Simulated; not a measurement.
# The substitutional impurity Cs_Al in AlN (P6_3mc) at charge −1, part 2 of 2

Wanted: the geometry of Cs_Al at charge −1 in AlN (P6_3mc), and the states that it brings. We take a cell of 72 host atoms with 1 Al taken out and 1 Cs put in.

Plane-wave PAW DFT, r2SCAN; relaxation and single points of a defect supercell at fixed charge in a uniform background.

So far: The structure; Relaxing the atoms, r2SCAN.

## 2. Relaxing the atoms, r2SCAN (continued)

Level of this step: plane-wave PAW DFT, r2SCAN; relaxation of all atoms of a defect supercell at fixed charge in a uniform background; PAW set soft_1.

The steps of the relaxation:

```
step  energy less that of the first step (eV)  largest force component (eV/Å)
   1                                   0.0000                         13.2514
   2                                  -8.5059                          7.4320
   3                                 -12.9308                          3.3650
   4                                 -14.6441                          1.1477
   5                                 -14.9540                          0.8756
   6                                 -15.0258                          0.3411
   7                                 -15.0718                          0.2249
   8                                 -14.7555                          1.3899
   9                                 -15.0848                          0.1409
  10                                 -15.0875                          0.0885
  11                                 -15.0883                          0.0222
  12                                 -15.0885                          0.0108
```

Relaxation step 8 was tried and not accepted.

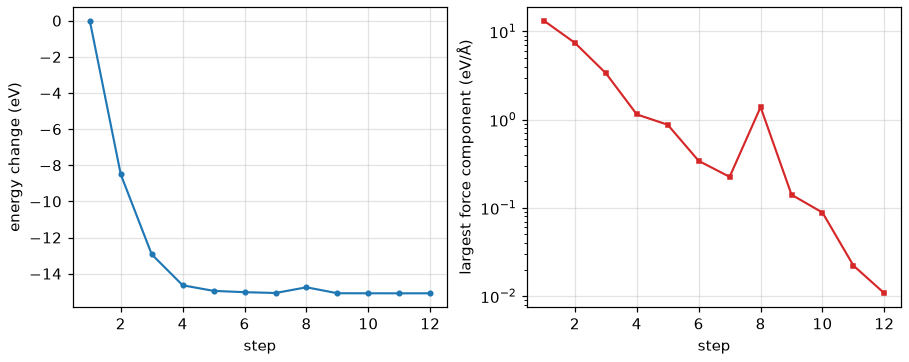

Energy and largest force along the relaxation.

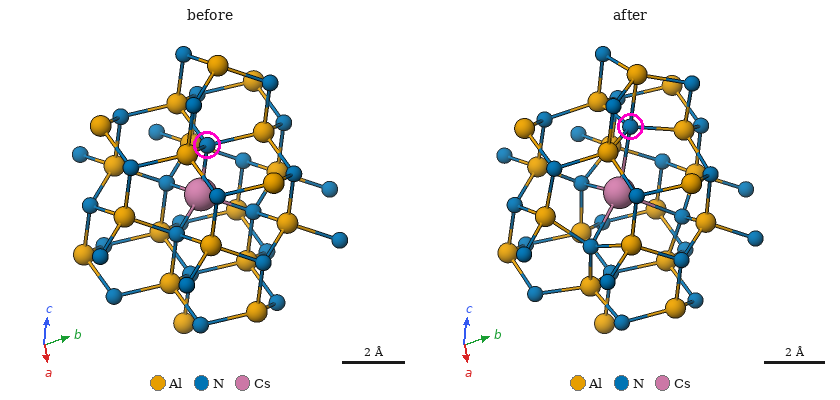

Before and after: the atoms that start within 5 Å of the centre. N40, which moves most, is ringed if it is among them.

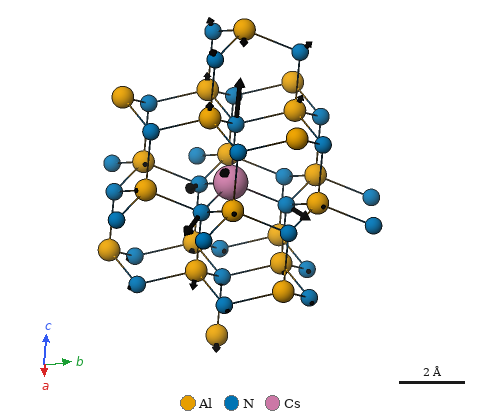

Displacements in the relaxation from the typed sites near the centre, exaggerated, the mean shift taken out; the longest in the cell stands for 0.80 Å.

The atoms that moved most (Å, from the sites as typed, ahead of the random displacement, the mean shift of all atoms taken out):

```
atom      dx      dy      dz  length
 N40  -0.012   0.007   0.803   0.803
 N35   0.447  -0.259  -0.273   0.584
 N43  -0.022   0.380  -0.212   0.436
 N11  -0.338  -0.169  -0.210   0.432
Cs34   0.178  -0.101   0.180   0.272
Al33   0.037  -0.021  -0.208   0.212
Al38  -0.017   0.010  -0.191   0.192
Al37   0.037  -0.021   0.177   0.182
```

The largest force component ends at 0.0108 eV/Å, within the tolerance of 0.02 eV/Å. The energy fell by 15.09 eV, counted from the randomly displaced start.

Neighbours of Cs34 at the end:

```
atom  distance (Å)
 N35         2.350
 N11         2.484
 N43         2.485
 N40         2.532
Al37         2.974
Al58         3.012
Al26         3.014
Al66         3.136
 Al2         3.139
Al45         3.151
Al13         3.153
```

## 3. Single point on the relaxed structure

The relaxed structure is kept and the sampling changed to a 2×2×2 shifted mesh. This run also reports how far each state near the gap is spread, and the spin density at the nuclei.

The sampling is now a 2×2×2 shifted mesh.

File qm1_M1.point/input.yaml:

```yaml
crystal:
  checkpoint: "../qm1_M1.relax.run"
  host: checkpoint
total_charge: -1
basis:
  ecutwfc: 500
  xc_grid: 2
hamiltonian:
  xc: r2scan
  pseudopotentials: { kind: paw, paw: { folder: soft_1 } }
kpoints:
  mp_grid: { grid: [2, 2, 2], shift: [0.5, 0.5, 0.5] }
magnetization:
  spin_polarized: true
  initial_magnetization: 1
  spin_locking: { lock_magnetization: hard }
scf:
  occupations: { method: fermi_dirac, width: 0.01 }
  max_iter: 80
output:
  forces: true
  eigenvalues: true
  charged_corrections:
    epsilon: [4.49, 4.49, 4.72]
    static_epsilon: [8.15, 8.15, 9.65]
    defect_position: [0.444444, 0.555556, 0.499602]
  eigenstates: { localisation: true }
  populations: true
  efg: {}
checkpoint:
  read: "../qm1_M1.relax.run"
  write: "../qm1_M1.point.run"
  compress: false
  write_wavefunctions: false
  write_every: 100000
```

Started as:

```console
$ dft run input.yaml --threads 4 --pin off --max-ram 15073MiB --backend cpu --events-out ev --progress --plain --runs-dir out
```

Numbers of over 12 decimals in the logs are rounded to 6 here.

The log of the run:

```text
[...]
crystal.checkpoint: the structure is that of <dir>, a `relax` run, at its step 12: its result, under r2scan at a charge of -1 e; 72 atoms read, 0 with a starting moment; crystal.structure_sha256 for this input is
Cs: output.efg is read without spin–orbit coupling, which moves field gradients at and beside such atoms by some per cent and up to a factor of two; PAW files take it under magnetization.noncollinear and magnetization.spin_orbit
[...]
Crystal: 72 atoms, lattice volume = 748.907 Å³
Basis set: ecut = 500 eV, 18913 PW (Γ), exchange–correlation on 144×144×150 points (8 copies of the dense FFT grid, shifted against one another)
Bands: 220, of which v1, the nominal top of the filled ones, is band 148 counted from 1 (147 counted from 0)
Symmetry: 1 space group operations
[...]
k-points: 4 of 8 (time reversal used)
[...]
Stability of the state it starts from, as read at its close in the collinear treatment: not read, because the mixer in use, unlike msr1, does not test its closes by its own steps (another_mixer); its run was given moments
Starting moments: Σ|m| = 1 μB on 72 of 72 sites; this step starts from the density that it was given
[...]
SCF iter   8: F=-38549.948204 eV  HF=-38549.948204 eV  |F-HF|=3.51e-9  |Δ(HF+E_count)|=   6.20e-8  Δρ=1.65e-6 (↑1.65e-6 ↓1.65e-6)  dr2=5.19e-8  dr2_τ=7.28e-10  dr2_m=5.49e-10  M=1.000 μB ∫|m|=1.149 μB  ethr=3.39e-11  ⟨swp⟩=8.5  Hψ=6128  notcnv=0
SCF 1 converged in 8 iterations: F = -38549.948204 eV  dr2 = 5.19e-8
[...]
this state was not tested for a lower state beside it, because the mixer in use, unlike msr1, does not test its closes by its own steps (another_mixer; see scf.mixing.algorithm and scf.lower_state_search)
SCF converged after 8 iterations
Magnetization: 1.0000 μB (148.0000 up, 147.0000 down)
Absolute magnetization: 1.1494 μB (∫|ρ↑−ρ↓|, with the PAW one-centre terms)
[...]
Per-site moments (μB) at R_I (Å): [(5.1387271076661e-5, 0.768583), (-1.7807071652817782e-6, 0.745450), (0.000255134, 0.774968), [... 69 left out ...]
Free energy (F): -38549.948204 eV
[...]
Internal energy: -38549.948204 eV  (E = F + TS)
E sigma→0 (E₀):  -38549.948204 eV
Fermi energy:    9.083223 (↑ 10.745934, ↓ 9.083219) eV
[...]
--- Forces (eV/Å), atoms counted from 1 ---
  atom   1  Al     0.01727049    -0.01754610    -0.02232832
  atom   2  Al    -0.01676614     0.01591403    -0.01855972
  [... 7 atoms left out ...]
  atom  10  Al    -0.04499935     0.01027181    -0.00382585
  atom  11  N      0.07354715    -0.04348088     0.02833432
  [... 22 atoms left out ...]
  atom  34  Cs    -0.11163246     0.06623977    -0.07877158
  atom  35  N      0.06084775    -0.03303057     0.00829929
  atom  36  N     -0.06500243     0.03476912     0.02198645
  [... 3 atoms left out ...]
  atom  40  N     -0.04073274     0.02102218     0.09979895
  [... 1 atom left out ...]
  atom  42  Al    -0.03129481     0.03533861    -0.00169896
  atom  43  N      0.06752230    -0.05046930     0.04083760
  [... 22 atoms left out ...]
  atom  66  Al    -0.01976382     0.01203713    -0.01901073
  [... 6 atoms left out ...]
  max |Σ_I F_I| component: 3.53e-2 eV/Å
--- PAW observables at the nuclei: V_zz in 10²¹ V/m², potentials from the cell's mean, atoms counted from 1 ---
  [... 2 lines on atoms farther from the defect left out ...]
  atom   2  Al V_zz =    +2.190347   η = 0.6636   by run symmetry: allowed
            electrostatic potential = -1231.849863 V   contact ρ = 10108.555529 e/Å³   contact ρ_s (e/Å³): all electrons -0.007501, valence -0.007406
  [... 14 lines on atoms farther from the defect left out ...]
  atom  10  Al V_zz =    -2.349874   η = 0.6649   by run symmetry: allowed
[...]
atom  11  N  V_zz =    -2.819665   η = 0.1177   by run symmetry: allowed
[...]
atom  34  Cs V_zz =   -23.026070   η = 0.9678   by run symmetry: allowed
[...]
atom  35  N  V_zz =    +7.305612   η = 0.0544   by run symmetry: allowed
[...]
atom  36  N  V_zz =    +0.288697   η = 0.1981   by run symmetry: allowed
[...]
atom  40  N  V_zz =    -2.577159   η = 0.1116   by run symmetry: allowed
[...]
atom  42  Al V_zz =    -2.353180   η = 0.6638   by run symmetry: allowed
[...]
atom  43  N  V_zz =    -2.809794   η = 0.1174   by run symmetry: allowed
[...]
atom  66  Al V_zz =    +2.187184   η = 0.6680   by run symmetry: allowed
[...]
F Makov-Payne    = n/a  (the rows are of the electrons' constant alone; dft place-levels tells what screens the charge)
[...]
--- Band table (eV; the first three rows and the last of 8) ---
[...]
[... further k-points left out ...]
--- Löwdin populations: 72 sites ---
  site symbol       q [e]    m [muB]
     0     Al      1.8663    -0.0000
     1     Al      1.9135    -0.0001
  [... 7 atoms left out ...]
     9     Al      1.9050     0.0005
    10      N      6.1808     0.0305
  [... 22 atoms left out ...]
    33     Cs      7.6117     0.0986
    34      N      5.8911     0.7089
    35      N      6.0540     0.0043
  [... 3 atoms left out ...]
    39      N      6.1403     0.0437
  [... 1 atom left out ...]
    41     Al      1.9052     0.0005
    42      N      6.1806     0.0308
  [... 22 atoms left out ...]
    65     Al      1.9138    -0.0001
  [... 6 atoms left out ...]
  spilling = 0.009176 (of n_electrons = 295.000000)
```

Elapsed: 2.9 min, on 4 threads of Arm Neoverse V1, shared host; peak memory 4.6 GiB; 11 min of CPU time.

Under r2SCAN at a 2×2×2 shifted mesh the largest force component on this structure is 0.11 eV/Å, so it isn't at rest in these settings.

States next to the filling edge at the first k-point, on the run's own zero (eigenstates.tsv). The participation number counts the atoms that a state is spread over, of 72; bands count from 0.

```
spin  band  energy (eV)  occupation  participation  largest share on  share
down   141        6.962        1.00           34.3               N11   0.06
down   142        7.059        1.00           21.8               N43   0.13
down   143        7.133        1.00           20.3               N36   0.12
down   144        7.925        1.00            5.3               N40   0.41
down   145        8.339        1.00            5.3               N11   0.29
down   146        8.803        1.00            5.4               N11   0.29
down   147        9.393        0.00            3.3               N35   0.53
down   148       13.057        0.00           46.2              Cs34   0.05
down   149       13.238        0.00           53.4              Al53   0.04
down   150       13.309        0.00           61.9              Al18   0.03
down   151       13.380        0.00           63.6              Al58   0.03
  up   142        6.987        1.00           32.1               N43   0.08
  up   143        7.089        1.00           25.0               N11   0.11
  up   144        7.267        1.00           12.4               N35   0.22
  up   145        8.024        1.00            5.9               N40   0.38
  up   146        8.374        1.00            5.7               N11   0.28
  up   147        8.730        1.00            5.4               N43   0.29
  up   148       13.044        0.00           45.0              Cs34   0.06
  up   149       13.232        0.00           53.1              Al53   0.04
  up   150       13.295        0.00           61.5              Cs34   0.03
  up   151       13.367        0.00           63.9              Al58   0.03
  up   152       13.477        0.00           62.3              Cs34   0.03
```

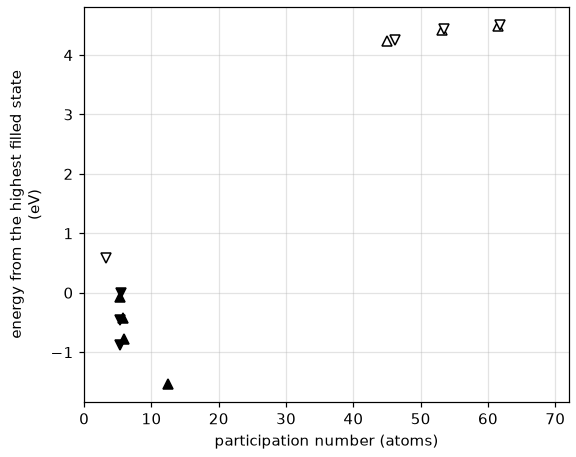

States next to the filling edge at the first k-point: energy against spread. Filled marks are occupied, open marks empty; triangles up and down are the spins.

Under r2SCAN at the first k-point of a 2×2×2 shifted mesh, the highest filled state is spin down, spread over 5 of 72 atoms, and the lowest empty one, 0.59 eV above it, is spin down, spread over 3 of 72 atoms.

Valence electrons by atom (Löwdin), nearest atoms first, with the excess over far atoms of the same element, which can also hold differences between inequivalent host sites (the log counts sites from 0):

```
atom  distance from the centre (Å)  electrons  excess
Cs34                          0.28      7.612       -
 N11                          2.31      6.181   0.100
 N43                          2.32      6.181   0.100
 N35                          2.47      5.891  -0.190
 N40                          2.70      6.140   0.059
Al10                          3.11      1.905   0.039
Al42                          3.12      1.905   0.039
 Al2                          3.12      1.914   0.048
```

The largest moments in the atoms' spheres: N35 0.50, Cs34 0.08, N27 0.04, N59 0.04, N40 0.03, N43 0.02 μB.

Contact couplings A = (2/3) μ0 ge μB gN μN ρs / (2S h), for each element's most abundant magnetic isotope:

```
atom  isotope  distance from the centre (Å)  contact spin density (e/Å³)  A (MHz)
Cs34    133Cs                          0.28                         3.11    272.1
 N35      14N                          2.47                        0.674     32.3
Al26     27Al                          3.19                       -0.123    -21.2
Al58     27Al                          3.19                       -0.123    -21.2
Al33     27Al                          3.27                      -0.0943    -16.3
Al42     27Al                          3.12                       0.0412      7.1
Al10     27Al                          3.11                       0.0409      7.1
 N27      14N                          4.78                       0.0806      3.9
 N59      14N                          4.78                       0.0799      3.8
 N40      14N                          2.70                       0.0613      2.9
```

From the caveats of place-levels on the r2SCAN run of this state at a 2×2×2 shifted mesh, each cut to its opening words:

- charge −1 (1 μB): it parts from the run at its places by a charge that spreads by about 1.6 Å along one vector (1.4 Å or more is wide), by its potential at epsilon [4.49, 4.49, [...]
- charge −1 (1 μB): its displacements don't fall off away from the defect: farther atoms stand 0.038 Å off the host's places
- charge −1 (1 μB): flagged: stability check not made

## 4. Results

* charge: −1
* total moment: 1.00 μB, locked in the input
* energy gained in the first finished relaxation of this state as set up: 15.09 eV, from the randomly displaced start
* largest displacement from the ideal sites: 0.80 Å
* neighbours of Cs34: N 2.35, N 2.48, N 2.48, N 2.53, Al 2.97, Al 3.01, Al 3.01 Å
* correction by place-levels, image charge and alignment (r2SCAN): -0.13 eV
* move of Cs34 off its site: 0.27 Å
* highest filled state at the first k-point: spin down, spread over 5 of 72 atoms
* lowest empty state at the first k-point: 0.59 eV above it, spin down, spread over 3 of 72 atoms
* largest moment in an atom's sphere: 0.50 μB on N35
* largest contact hyperfine coupling: 272 MHz (133Cs, Cs34)

What this shows: At charge −1 the cell relaxes by 15.09 eV from its start (a figure that depends in part on that start) in its first finished relaxation; after the last one (r2SCAN) atoms stand up to 0.80 Å from the ideal sites; at the first k-point the highest filled state is spread over 5 of 72 atoms and the lowest empty one lies 0.59 eV above it. place-levels (r2SCAN) holds charge −1 at 1 μB, and puts (0/−1) at 1.74 eV and (−1/−2) at 2.39 eV above the valence top, with a gap of 4.88 eV. The energy fell by 15.088 eV from the randomly displaced start; against the sites as typed, N40 ends farthest off, by 0.80 Å, once the mean shift is taken out. Against a neutral run at the same places, place-levels reads the difference in charge as wide (1.64 Å where it is widest against the cell, wide from 1.40 Å); the carrier so read can be that of either run. Limits: r2SCAN makes the gap too small and tends to spread out bound carriers; spin–orbit coupling, which can matter with heavy atoms, is left out; force components of up to 0.11 eV/Å remain in a run at the final settings.

[Logs are printed without paths, hosts, clocks, repeated set-up lines and the standing remarks that a program may print on its own settings, such as how far it seeks lower states.]

[Hosts, paths, dates, database ids (printed as entryN), source tags and the programs' standing remarks are cut or masked in the printed files.]

[A defect's name tells the site on which it was built; relaxed atoms can leave that site.]

[For some hosts the program warned that the k-mesh of the response run may be too coarse for force constants and the static dielectric constant; such warnings are not shown here.]
